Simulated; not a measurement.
# MoSe2/WSe2: short-period superlattices

Wanted: band edges and complex bands along the stacking of MoSe2/WSe2. The crystals are MoSe2 2H layers and WSe2 2H layers, on a common net of side 3.3 Å (+0.0 % and +0.0 % against typed lattice constants near PBE's). Layer spacings come from each crystal relaxed along the normal on that net, and the joins take the mean spacing. The stacks are then relaxed. The first steps treat the bulk crystals alone.

Calculated with an electronic-structure code; PBE+D3(BJ) DFT, plane waves, PAW files, in the first sound run; inputs show where later runs differ.

**Measured values to reproduce.**

“Raman Scattering with infrared excitation resonant with MoSe2 indirect band gap” (2022, arxiv:2208.02505) reports for MoSe2, 2H, by FTIR transmission, Tauc procedure (commercial single crystal, 300 K): band gap (indirect gap from Tauc analysis of absorbance) 1.16 ± 0.02 eV [Tauc extrapolation of absorbance; indirect phonon-assisted edge, differs from the PL …].

Most raw output is cut from this account.

### Step 1. Starting point

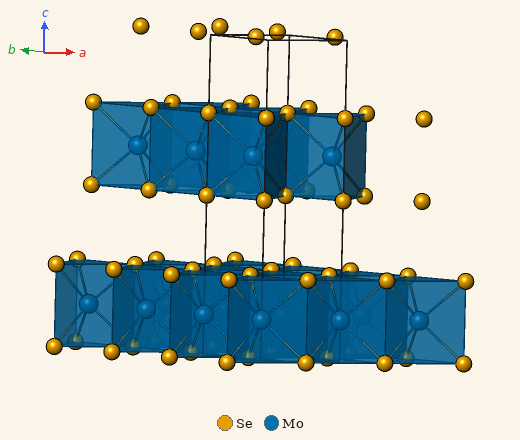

Start, viewed from a free direction; selenium orange, molybdenum blue. 2×3×1 cells are drawn. Bonds to atoms that aren't drawn are left out. Some periodic images of atoms are drawn too.

Coordinates:

```cif
data_structure
_symmetry_space_group_name_H-M 'P 1'
_symmetry_Int_Tables_number 1
_cell_length_a 3.3000
_cell_length_b 3.3000
_cell_length_c 13.0000
_cell_angle_alpha 90.000
_cell_angle_beta 90.000
_cell_angle_gamma 120.000
_cell_volume 122.60
loop_
_atom_site_label
_atom_site_type_symbol
_atom_site_fract_x
_atom_site_fract_y
_atom_site_fract_z
_atom_site_occupancy
Se1 Se 0.33333 0.66667 0.00000 1
Mo2 Mo 0.00000 0.00000 0.12846 1
Se3 Se 0.33333 0.66667 0.25692 1
Se4 Se 0.00000 0.00000 0.50000 1
Mo5 Mo 0.33333 0.66667 0.62846 1
Se6 Se 0.00000 0.00000 0.75692 1
```

### Step 2. Relaxing along the normal, crystal MoSe2 2H layers

The crystal is held to the common net and relaxed along the normal.

The input, input.yaml:

```yaml
crystal:
  lattice:
    - [3.3, 0.0, 0.0]
    - [-1.65, 2.8578838325, 0.0]
    - [0.0, 0.0, 13.0]
  atoms:
    - { symbol: Se, position: [0.3333333333, 0.6666666667, 0.0] }
    - { symbol: Mo, position: [0.0, 0.0, 0.1284615385] }
    - { symbol: Se, position: [0.3333333333, 0.6666666667, 0.2569230769] }
    - { symbol: Se, position: [0.0, 0.0, 0.5] }
    - { symbol: Mo, position: [0.3333333333, 0.6666666667, 0.6284615385] }
    - { symbol: Se, position: [0.0, 0.0, 0.7569230769] }
kpoints:
  mp_grid: { grid: [8, 8, 2] }
scf:
  occupations: { method: fixed }
  max_iter: 120
hamiltonian:
  xc: pbe
  dispersion: d3bj
output: {}
relax:
  f_tol: 0.01
  max_steps: 40
  cell: { fix: [a, b, angles] }
```

Started as:

```
> dft run input.yaml --threads 8 --pin off --max-ram 20480MiB --backend cpu --events-out ev --progress --plain --runs-dir out
```

Wall time 8.7 s (8 threads of Arm Neoverse N1, shared host); peak memory 0.67 GiB.

The steps of the relaxation:

```tsv
step	energy less that of the first step (eV)	largest force component (eV/Å)	pressure (GPa)	volume (Å³)
1	0.0000	0.0048	-1.56	122.60
2	-0.0077	0.0589	-0.85	118.19
3	-0.0089	0.1671	-0.29	119.95
4	-0.0122	0.0027	-1.02	119.77
5*	-0.0118	0.0026	-1.02	119.77
```

Relaxation steps marked * repeat the geometry before them on a plane-wave basis chosen anew for their cell, so energy and pressure can jump there.

Forces are held to the 24 operations that the run works with; a distortion that breaks them can't arise in this run.

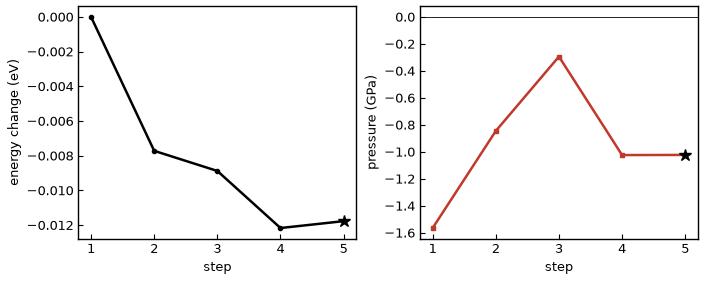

Energy and pressure along the relaxation. Stars mark steps on a basis chosen anew.

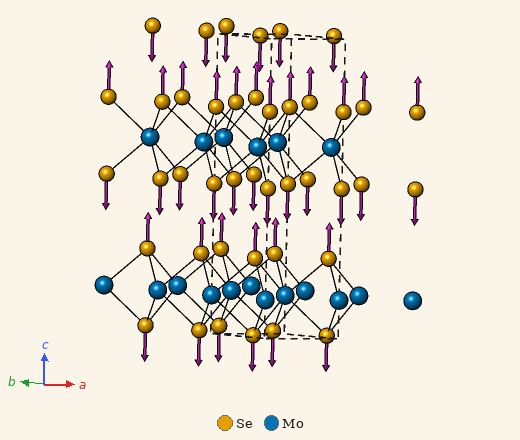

Displacements in the relaxation, exaggerated, measured against the changing cell; the longest in the cell stands for 0.03 Å. Bonds to atoms that aren't drawn are left out. 2×3×1 cells are drawn. Some periodic images of atoms are drawn too.

```tsv
conventional cell, symmetrised	before	after	change
a (Å)	3.300	3.300	+0.0 %
b (Å)	3.300	3.300	+0.0 %
c (Å)	13.000	12.699	-2.3 %
volume (Å³/atom)	20.43	19.96	-2.3 %
```

The atoms that moved most (Å, as changes of fractional coordinates times the final cell):

```tsv
atom	dx	dy	dz	length
Se3	0.000	0.000	0.035	0.035
Se6	0.000	0.000	0.035	0.035
Se1	0.000	0.000	-0.035	0.035
Se4	0.000	0.000	-0.035	0.035
```

The relaxed structure:

```xyz
6
Lattice="3.3000 0.0000 0.0000 -1.6500 2.8579 0.0000 0.0000 0.0000 12.6995" Properties=species:S:1:pos:R:3 pbc="T T T"
Se    0.0000    1.9053   -0.0347
Mo    0.0000    0.0000    1.6314
Se    0.0000    1.9053    3.2975
Se    0.0000    0.0000    6.3150
Mo    0.0000    1.9053    7.9811
Se    0.0000    0.0000    9.6472
```

This step gave:

| Property | Result |
| --- | --- |
| free energy | -31795.1653 eV |
| Fermi energy | 12.70 eV |
| pressure | -1.023 GPa |

The relaxation ends with a largest force component of 0.0026 eV/Å.

### Step 3. The bulk crystal and its band edges, crystal MoSe2 2H layers

This step: PBE DFT, plane waves, PAW files.

The band edges of this cell are searched, off the mesh as well.

The input, input.yaml:

```yaml
crystal:
  lattice:
    - [3.3, 0.0, 0.0]
    - [-1.65, 2.8578838325, 0.0]
    - [0.0, 0.0, 12.6994642873]
  atoms:
    - { symbol: Se, position: [0.3333333333, 0.6666666667, -0.0027341202] }
    - { symbol: Mo, position: [0.0, 0.0, 0.1284615385] }
    - { symbol: Se, position: [0.3333333333, 0.6666666667, 0.2596571972] }
    - { symbol: Se, position: [0.0, 0.0, 0.4972658798] }
    - { symbol: Mo, position: [0.3333333333, 0.6666666667, 0.6284615385] }
    - { symbol: Se, position: [0.0, 0.0, 0.7596571972] }
kpoints:
  mp_grid: { grid: [8, 8, 2] }
  band_path: { path: [VBM, CBM], npoints: 24 }
scf:
  occupations: { method: fixed }
  max_iter: 120
hamiltonian:
  xc: pbe
output:
  eigenvalues: true
checkpoint:
  write: MoSe2.run
  compress: false
  write_wavefunctions: false
```

It took 8.3 s on 8 threads; peak memory 0.62 GiB.

Numbers from this step:

| Quantity | Value |
| --- | --- |
| free energy | -31792.3226 eV |
| gap on the k-mesh | 0.8198 eV |
| gap on path | 0.7221 eV, by band count; negative where bands overlap |
| edge places on path | 0, 0.6991 1/A along the path |

Electronic bands along the path, in eV, zero at the Fermi level (highest filled level under fixed occupations); v1 is the highest filled band, c1 the lowest empty one:

```tsv
point	v4	v3	v2	v1	c1	c2	c3	c4
VBM	-1.58	-1.15	-0.66	0.00	2.36	2.36	2.44	2.44
CBM	-1.58	-1.54	-1.19	-1.14	0.72	1.63	1.63	1.66
```

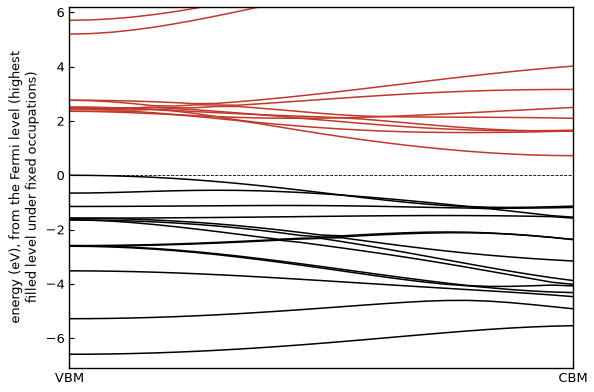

Electronic bands along the path; lines of filled and empty bands in two colours.

The searched edges give 0.722 eV, under the 0.820 eV of the mesh, which misses an edge.

### Step 4. Relaxing along the normal, crystal WSe2 2H layers

This step: PBE+D3(BJ) DFT, plane waves, PAW files.

System of this step: WSe2. It takes space group P6_3/mmc (No. 194, hexagonal). Conventional cell: a = 3.300 Å, b = 3.300 Å, c = 13.050 Å, α = 90.00°, β = 90.00°, γ = 120.00°. Se has 3 W at 2.54 Å nearest. W has 6 Se at 2.54 Å nearest. Farther neighbours and most contacts between anions are not listed.

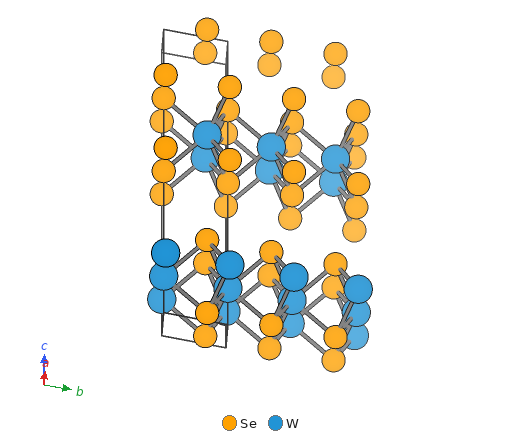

The cell of this step (selenium orange, tungsten blue). Bonds to atoms that aren't drawn are left out. 2×3×1 cells are drawn. Some periodic images of atoms are drawn too.

The input, input.yaml:

```yaml
crystal:
  lattice:
    - [3.3, 0.0, 0.0]
    - [-1.65, 2.8578838325, 0.0]
    - [0.0, 0.0, 13.05]
  atoms:
    - { symbol: Se, position: [0.3333333333, 0.6666666667, 0.0] }
    - { symbol: W, position: [0.0, 0.0, 0.1287356322] }
    - { symbol: Se, position: [0.3333333333, 0.6666666667, 0.2574712644] }
    - { symbol: Se, position: [0.0, 0.0, 0.5] }
    - { symbol: W, position: [0.3333333333, 0.6666666667, 0.6287356322] }
    - { symbol: Se, position: [0.0, 0.0, 0.7574712644] }
kpoints:
  mp_grid: { grid: [8, 8, 2] }
scf:
  occupations: { method: fixed }
  max_iter: 120
hamiltonian:
  xc: pbe
  dispersion: d3bj
output: {}
relax:
  f_tol: 0.01
  max_steps: 40
  cell: { fix: [a, b, angles] }
```

The job ended after 8.6 s (8 threads; peak memory 0.68 GiB).

Relaxation path:

```tsv
step	energy less that of the first step (eV)	largest force component (eV/Å)	pressure (GPa)	volume (Å³)
1	0.0000	0.0003	-1.50	123.07
2	-0.0062	0.0672	-0.79	118.60
3	-0.0075	0.1978	-0.09	120.51
4	-0.0119	0.0028	-0.99	120.35
5*	-0.0114	0.0027	-0.99	120.35
```

Relaxation steps marked * repeat the geometry before them on a plane-wave basis chosen anew for their cell, so energy and pressure can jump there.

The run keeps the 24 symmetry operations that it works with, so distortions that break them were not tested.

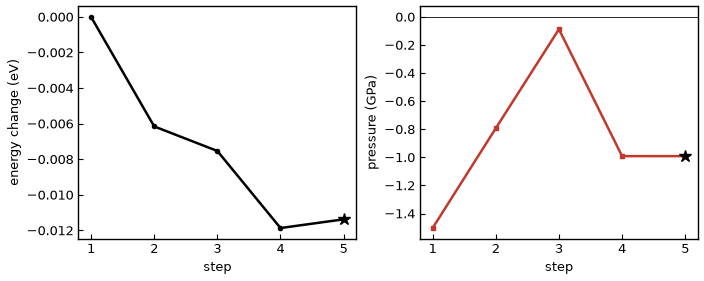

Energy and pressure along the relaxation. Stars mark steps on a basis chosen anew.

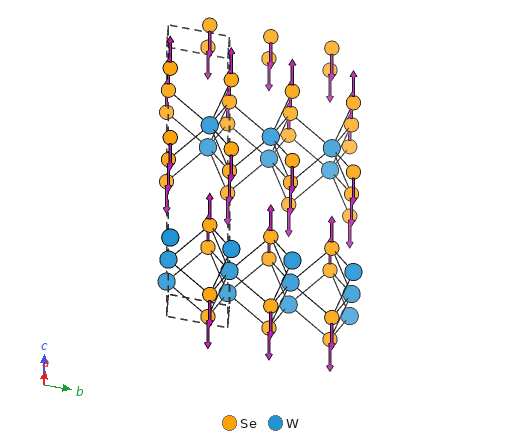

Displacements in the relaxation, exaggerated, measured against the changing cell; the longest in the cell stands for 0.03 Å. Bonds to atoms that aren't drawn are left out. 2×3×1 cells are drawn. Some periodic images of atoms are drawn too.

```tsv
conventional cell, symmetrised	before	after	change
a (Å)	3.300	3.300	+0.0 %
b (Å)	3.300	3.300	+0.0 %
c (Å)	13.050	12.761	-2.2 %
volume (Å³/atom)	20.51	20.06	-2.2 %
```

The atoms that moved most (Å, as changes of fractional coordinates times the final cell):

```tsv
atom	dx	dy	dz	length
Se3	0.000	0.000	0.034	0.034
Se6	0.000	0.000	0.034	0.034
Se4	0.000	0.000	-0.034	0.034
Se1	0.000	0.000	-0.034	0.034
```

The relaxed structure:

```xyz
6
Lattice="3.3000 0.0000 0.0000 -1.6500 2.8579 0.0000 0.0000 0.0000 12.7609" Properties=species:S:1:pos:R:3 pbc="T T T"
Se    0.0000    1.9053   -0.0339
W     0.0000    0.0000    1.6428
Se    0.0000    1.9053    3.3194
Se    0.0000    0.0000    6.3466
W     0.0000    1.9053    8.0233
Se    0.0000    0.0000    9.6999
```

Numbers from this step:

* free energy: -42652.0041 eV
* Fermi energy: 13.20 eV
* pressure: -0.9914 GPa

The relaxation ends with a largest force component of 0.0027 eV/Å.

### Step 5. Band edges, crystal WSe2 2H layers

This step: PBE DFT, plane waves, PAW files.

The band edges of the next crystal.

The input, input.yaml:

```yaml
crystal:
  lattice:
    - [3.3, 0.0, 0.0]
    - [-1.65, 2.8578838325, 0.0]
    - [0.0, 0.0, 12.7609431423]
  atoms:
    - { symbol: Se, position: [0.3333333333, 0.6666666667, -0.002653287] }
    - { symbol: W, position: [0.0, 0.0, 0.1287356322] }
    - { symbol: Se, position: [0.3333333333, 0.6666666667, 0.2601245514] }
    - { symbol: Se, position: [0.0, 0.0, 0.497346713] }
    - { symbol: W, position: [0.3333333333, 0.6666666667, 0.6287356322] }
    - { symbol: Se, position: [0.0, 0.0, 0.7601245514] }
kpoints:
  mp_grid: { grid: [8, 8, 2] }
  band_path: { path: [VBM, CBM], npoints: 24 }
scf:
  occupations: { method: fixed }
  max_iter: 120
hamiltonian:
  xc: pbe
output:
  eigenvalues: true
checkpoint:
  write: WSe2.run
  compress: false
  write_wavefunctions: false
```

Wall time 8.9 s (8 threads); peak memory 0.63 GiB.

Numbers from this step:

```yaml
free_energy: -42649.1811 eV
gap_on_the_k_mesh: 0.9994 eV
gap_on_path: 0.8642 eV, by band count; negative where bands overlap
edge_places_on_path: 0, 0.6892 1/A along the path
```

The electronic bands at the labelled points (eV, zero at the Fermi level (highest filled level under fixed occupations); v1 is the highest filled band, c1 the lowest empty one):

```tsv
point	v4	v3	v2	v1	c1	c2	c3	c4
VBM	-1.55	-1.15	-0.93	0.00	2.53	2.53	2.59	2.59
CBM	-1.77	-1.71	-1.17	-1.13	0.86	1.84	1.99	2.00
```

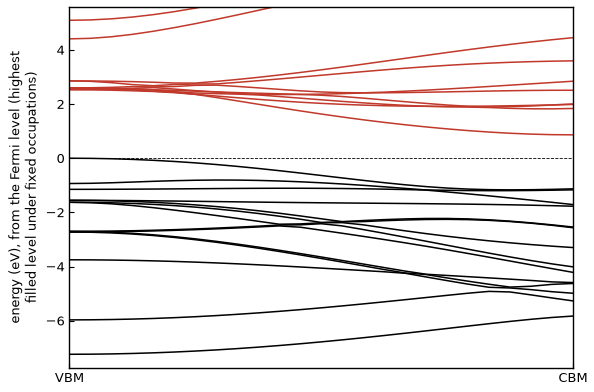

Electronic bands along the path; lines of filled and empty bands in two colours.

The searched edges give 0.864 eV, under the 0.999 eV of the mesh, which misses an edge.

### Step 6. Relaxing the interfaces, stack MoSe2 6 / WSe2 6, atomic layers of each crystal 6×6

This step: PBE+D3(BJ) DFT, plane waves, PAW files.

System of this step: MoSe2 (6) / WSe2 (6). The cell holds 12 atoms: 8 Se, 2 Mo and 2 W. Cell: a = 3.300 Å, b = 3.300 Å, c = 25.460 Å, α = 90.0°, β = 90.0°, γ = 120.0°. Regions: 0: MoSe2, 6 atoms (4 Se and 2 Mo); 1: WSe2, 6 atoms (4 Se and 2 W). The structure's axis is c.

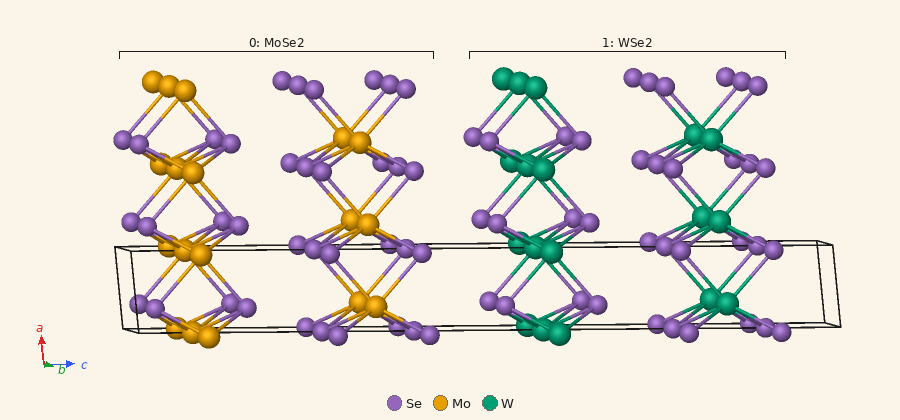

The cell of this step (selenium purple, molybdenum orange, tungsten teal). Bonds to atoms that aren't drawn are left out. 3×2×1 cells are drawn. Some periodic images of atoms are drawn too.

The stack is relaxed at a fixed cell, since the spacings at the joins were only estimated. The total length stays as laid.

The input, input.yaml:

```yaml
crystal:
  lattice:
    - [3.3, 0.0, 0.0]
    - [-1.65, 2.8578838325, 0.0]
    - [0.0, 0.0, 25.4604074296]
  atoms:
    - { symbol: Se, position: [0.3333333333, 0.6666666667, 0.0] }
    - { symbol: Mo, position: [0.0, 0.0, 0.0654394313] }
    - { symbol: Se, position: [0.3333333333, 0.6666666667, 0.1308788626] }
    - { symbol: Se, position: [0.0, 0.0, 0.2493963288] }
    - { symbol: Mo, position: [0.3333333333, 0.6666666667, 0.3148357601] }
    - { symbol: Se, position: [0.0, 0.0, 0.3802751914] }
    - { symbol: Se, position: [0.3333333333, 0.6666666667, 0.4989826691] }
    - { symbol: W, position: [0.0, 0.0, 0.5648357601] }
    - { symbol: Se, position: [0.3333333333, 0.6666666667, 0.6306888511] }
    - { symbol: Se, position: [0.0, 0.0, 0.7495863403] }
    - { symbol: W, position: [0.3333333333, 0.6666666667, 0.8154394313] }
    - { symbol: Se, position: [0.0, 0.0, 0.8812925223] }
kpoints:
  mp_grid: { grid: [8, 8, 2] }
scf:
  occupations: { method: fixed }
  max_iter: 120
hamiltonian:
  xc: pbe
  dispersion: d3bj
output:
  eigenvalues: false
  forces: true
relax:
  f_tol: 0.02
  max_steps: 40
```

The job ended after 9.3 s (8 threads; peak memory 1.5 GiB).

No atom moved by 0.005 Å in the relaxation.

This step gave:

```
free energy  : -74447.1698 eV
Fermi energy : 12.96 eV
```

The largest force component on a free atom ends at 0.0077 eV/Å.

### Step 7. Band edges of the superlattice, atomic layers of each crystal 6×6

This step: PBE DFT, plane waves, PAW files.

The band edges of this cell are searched, off the mesh as well. The next step's energy window follows from its gap.

Changes to input.yaml since step 6:

```diff
@@ -20,2 +20,3 @@
   mp_grid: { grid: [8, 8, 2] }
+  band_path: { path: [VBM, CBM], npoints: 24 }
 scf:
@@ -25,8 +26,7 @@
   xc: pbe
-  dispersion: d3bj
 output:
-  eigenvalues: false
-  forces: true
-relax:
-  f_tol: 0.02
-  max_steps: 40
+  eigenvalues: true
+  write_potential: true
+  write_density: true
+  volumetric_format: npy
+  elf: true
```

Elapsed: 49 s, on 8 threads; peak memory 1.7 GiB; 6.3 min of CPU time.

Numbers from this step:

```
free energy         : -74441.5044 eV
gap on the k-mesh   : 0.8584 eV
gap on path         : 0.7534 eV, by band count; negative where bands overlap
edge places on path : 0, 0.6942 1/A along the path
```

Electronic bands along the path, in eV, zero at the Fermi level (highest filled level under fixed occupations); v1 is the highest filled band, c1 the lowest empty one:

```tsv
point	v4	v3	v2	v1	c1	c2	c3	c4
VBM	-0.81	-0.19	-0.18	0.00	2.31	2.31	2.35	2.35
CBM	-1.23	-1.21	-1.12	-1.10	0.75	1.14	1.18	1.64
```

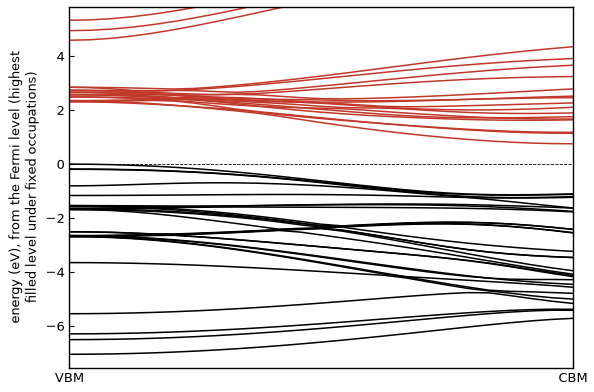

Electronic bands along the path; lines of filled and empty bands in two colours.

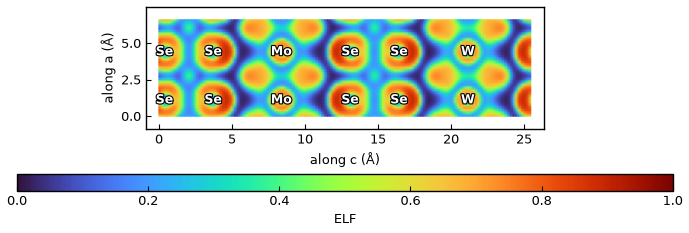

ELF in the ca plane at fractional y = 0.667, with atoms of Se and Mo and W within 0.2 Å of it. It is the smooth field of the valence electrons, not physical close to the nuclei.

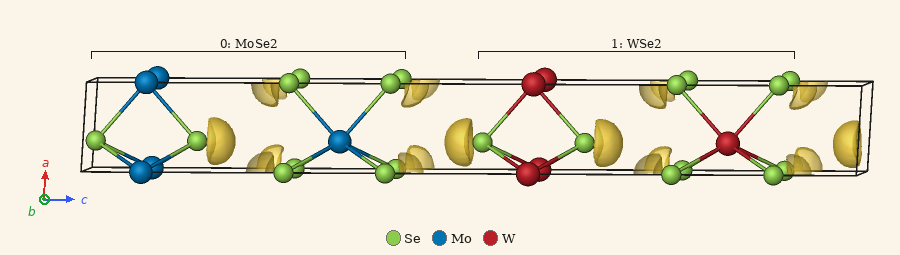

Surface of ELF = 0.81. Bonds to atoms that aren't drawn are left out.

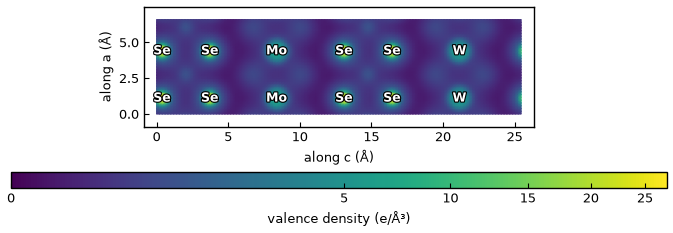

Valence density in the ca plane at fractional y = 0.667, with atoms of Se and Mo and W within 0.2 Å of it. It is the smooth field of the valence electrons, not physical close to the nuclei. The colour scale is stretched toward low values.

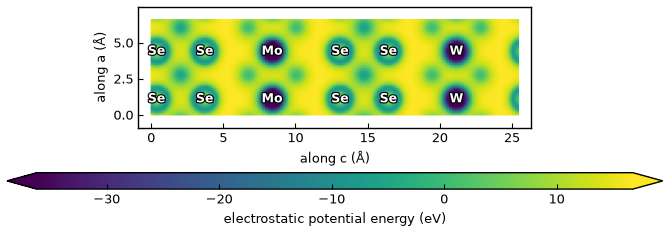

Electrostatic potential energy in the ca plane at fractional y = 0.667, with atoms of Se and Mo and W within 0.2 Å of it. With pseudopotentials it is smooth inside the atoms' cores, unlike the true potential.

The searched edges give 0.753 eV, under the 0.858 eV of the mesh, which misses an edge.

(Part 1 of 3 ends here.)

[Logs are printed without paths, hosts, clocks, repeated set-up lines and the standing remarks that a program may print on its own settings, such as how far it seeks lower states.]

[Hosts, paths, dates, database ids (printed as entryN), source tags and the programs' standing remarks are cut or masked in the printed files.]
